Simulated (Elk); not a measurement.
**A series of single points on Au**

System: Au (1 atom in the cell).
Method: Kohn-Sham DFT of a periodic cell, LDA, APW+lo converged, no spin polarisation (Elk 11.2.3 (patched build)).

The 7 runs differ only in the geometry, by an even scaling of the cell at fixed fractional positions. The structure derives from a Materials Project entry.

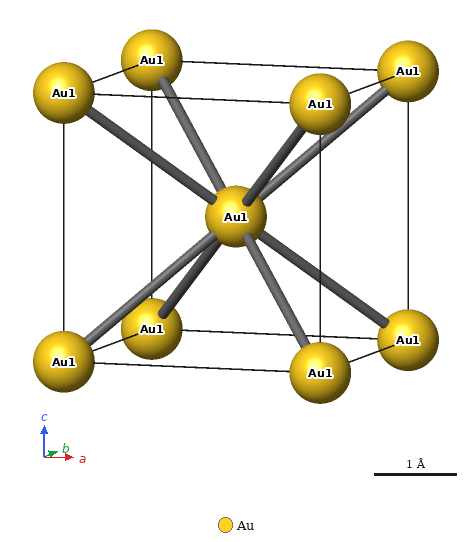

Figure 1. The structure of run 4 (ball-and-stick view of the cell 2 times as large as that of the calculation, set on its symmetry axes, seen slightly off an axis; atoms are numbered from 1 in the order of the input). An atom can appear more than once, as a periodic image.

## Input file (elk.in) of run 4
```
tasks
  0

xctype
  3

rgkmax
  10.0

gmaxvr
  20.0

lmaxapw
  10

lmaxo
  8

nrmtscf
  1.5

nxlo
  2

lorbcnd
  .true.

nempty
  8

epspot
  1e-06

epsengy
  1e-05

maxscl
  120

stype
  3

swidth
  0.001837466

tforce
  .true.

sppath
  './'

avec
  -3.13178452483 3.13178452483 3.13178452483
  3.13178452483 -3.13178452483 3.13178452483
  3.13178452483 3.13178452483 -3.13178452483

atoms
  1
  'Au.in'
  1
  0.0000000000 0.0000000000 0.0000000000   0.000 0.000 0.000

ngridk
  11 11 11
```

## Species file Au.in of run 4
```
 'Au'                                       : spsymb
 'gold'                                     : spname
  -79.0000                                  : spzn
   359048.0562                              : spmass
  0.225018E-06    2.5400    44.0868    700    : rminsp, rmt, rmaxsp, nrmt
  22                                        : nstsp
   1   0   1   2.00000  T                   : nsp, lsp, ksp, occsp, spcore
   2   0   1   2.00000  T
   2   1   1   2.00000  T
   2   1   2   4.00000  T
   3   0   1   2.00000  T
   3   1   1   2.00000  T
   3   1   2   4.00000  T
   3   2   2   4.00000  T
   3   2   3   6.00000  T
   4   0   1   2.00000  T
   4   1   1   2.00000  T
   4   1   2   4.00000  T
   4   2   2   4.00000  T
   4   2   3   6.00000  T
   4   3   3   6.00000  F
   4   3   4   8.00000  F
   5   0   1   2.00000  T
   5   1   1   2.00000  F
   5   1   2   4.00000  F
   5   2   2   4.00000  F
   5   2   3   6.00000  F
   6   0   1   1.00000  F
   1                                        : apword
    0.1500   0  F                           : apwe0, apwdm, apwve
   0                                        : nlx
   7                                        : nlorb
   0   2                                    : lorbl, lorbord
    0.1500   0  F                           : lorbe0, lorbdm, lorbve
    0.1500   1  F
   1   2                                    : lorbl, lorbord
    0.1500   0  F                           : lorbe0, lorbdm, lorbve
    0.1500   1  F
   2   2                                    : lorbl, lorbord
    0.1500   0  F                           : lorbe0, lorbdm, lorbve
    0.1500   1  F
   3   2                                    : lorbl, lorbord
    0.1500   0  F                           : lorbe0, lorbdm, lorbve
    0.1500   1  F
   3   2                                    : lorbl, lorbord
    0.1500   0  F                           : lorbe0, lorbdm, lorbve
   -2.9275   0  T
   1   2                                    : lorbl, lorbord
    0.1500   0  F                           : lorbe0, lorbdm, lorbve
   -2.0422   0  T
   2   2                                    : lorbl, lorbord
    0.1500   0  F                           : lorbe0, lorbdm, lorbve
   -0.2406   0  T
```

Command:
```bash
OMP_NUM_THREADS=2 elk
```

Lattice vectors (Å) and fractional positions of run 4:
```
  -1.657269    1.657269    1.657269
   1.657269   -1.657269    1.657269
   1.657269    1.657269   -1.657269
Au  0.000000  0.000000  0.000000
```

Run 5 differs from it as follows:
```diff
-  -3.13178452483 3.13178452483 3.13178452483
-  3.13178452483 -3.13178452483 3.13178452483
-  3.13178452483 3.13178452483 -3.13178452483
+  -3.15252542405 3.15252542405 3.15252542405
+  3.15252542405 -3.15252542405 3.15252542405
+  3.15252542405 3.15252542405 -3.15252542405
```

## Results, with one run withheld

```csv
run,volume per atom (Å³),"free energy per atom, from the lowest run given (meV)"
1,17.115,0.00
2,17.479,14.79
3,17.843,36.12
4,18.207,63.18
5,18.571,?
6,18.935,131.34
7,19.299,171.16
```

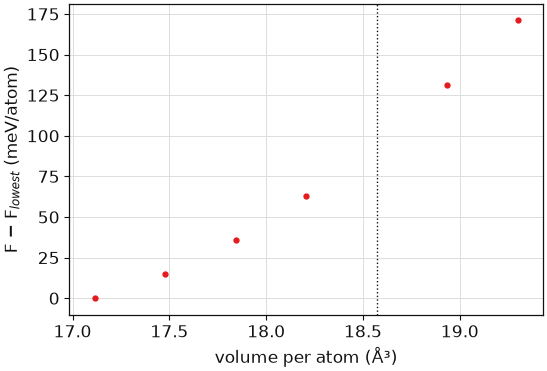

Figure 2. Free energy per atom of the runs given; the dotted line marks run 5.

What should run 5 give?

A cubic polynomial in V^(−2/3) (the Birch–Murnaghan form), fitted to the 6 runs given, misses them by at most 0.01 meV per atom. With x = V^(−2/3) − 0.14496 Å⁻², it reads F = 56.141 − 14636 x + 8.008e+05 x² + 4.4427e+06 x³ (meV per atom). At run 5 it gives 95.14 meV per atom, and the run itself gives 95.14. The fit has no minimum inside this range.

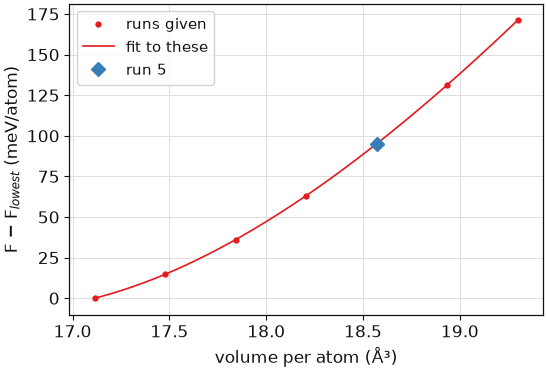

Figure 3. The fit and the withheld run.

## End of the output (run 5)
```
[...]
 Madelung                    :     -23999.463720152
 xc potential                :     -471.13850478083
 exchange                    :     -346.60281354660
 correlation                 :     -8.2784167570727
 electron entropic           :    -0.20659626151336E-03
 total energy                :     -19037.396048161



Charges :
 core                        :    48.00000000
 valence                     :    31.00000000
 interstitial                :    1.525669290
 muffin-tins (core leakage)
  species : 1 (Au)
   atom 1                    :    77.47433071     (  0.3942191743E-03)
 total in muffin-tins        :    77.47433071
 total calculated charge     :    78.99965753
 total charge                :    79.00000000
 error                       :   0.3424671090E-03

┌──────────────────────────────┐
│ Self-consistent loop stopped │
└──────────────────────────────┘

Warning : core states of species 1 leak from the muffin-tin :   0.3942191743E-03

Wrote STATE.OUT

Forces :
 species :    1 (Au)
  atom :    1
   Hellmann-Feynman          :     0.00000000    0.00000000   -0.00000000
   IBS                       :     0.00000000   -0.00000000    0.00000000
   total force               :     0.00000000    0.00000000    0.00000000
   total magnitude           :     0.00000000
```

Warnings of the run: core states of species 1 leak from the muffin-tin. Spin–orbit coupling is left out, which matters for Au.

Run times: 7 timed runs behind this (LDA equation of state) took 21 to 22 s of wall time each (median 21 s), on 2 threads of Arm Neoverse V1. The hosts were shared, so the times are rough.
